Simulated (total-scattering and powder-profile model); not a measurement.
# Reading crystallite size from peak widths: BaCoS₂

BaCoS₂ (space group Cmme, No. 67), with a = 6.441 Å, b = 6.493 Å and c = 8.941 Å. The lines were simulated for Cu Kα₁ and Kα₂ radiation with everything equal but the crystallites: large ones, ones of 100 nm and 8 nm, and ones with a microstrain of 0.4 %. The left panel shows the shape that the simulation gives one line, without its neighbours; the right one shows the widths of all lines. All widths are those of the Kα₁ line alone; the Kα₂ line beside it widens the peak that is measured.

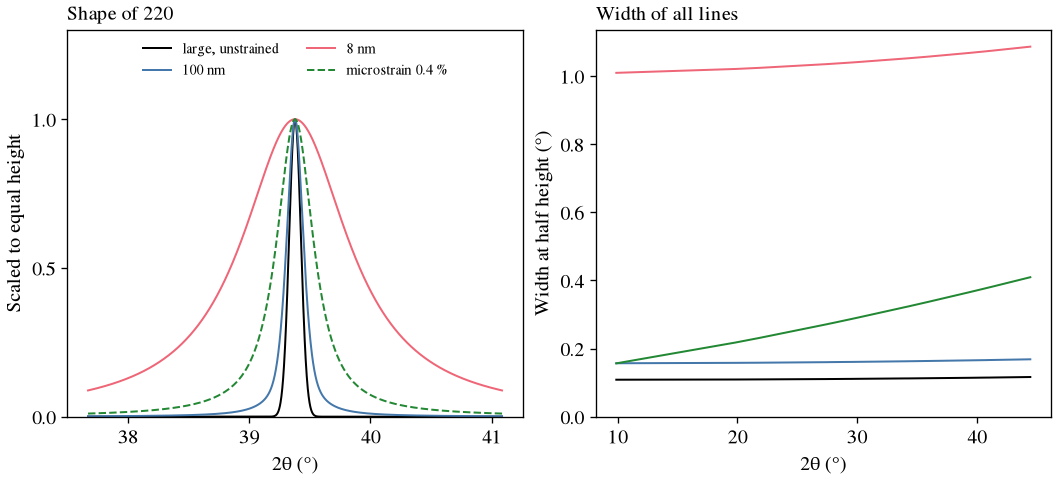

(220) at 39.4° is 0.114° wide for large, unstrained crystallites, which is the instrument's share, and 1.068° for crystallites of 8 nm. Scherrer's formula D = 0.9λ/(β cos θ), with the difference of 0.954° as β, gives 8.8 nm against the 8 nm put in; the two widths don't simply add, since the instrument's part is Gaussian and that of the size Lorentzian. Microstrain, a spread of the lattice constants, broadens lines by 4ε tan θ and so acts most at high angles (0.157° to 0.409° wide over this range at 0.4 %), while the size broadens them by 1/cos θ, nearly evenly at low angles. That difference tells the two apart.
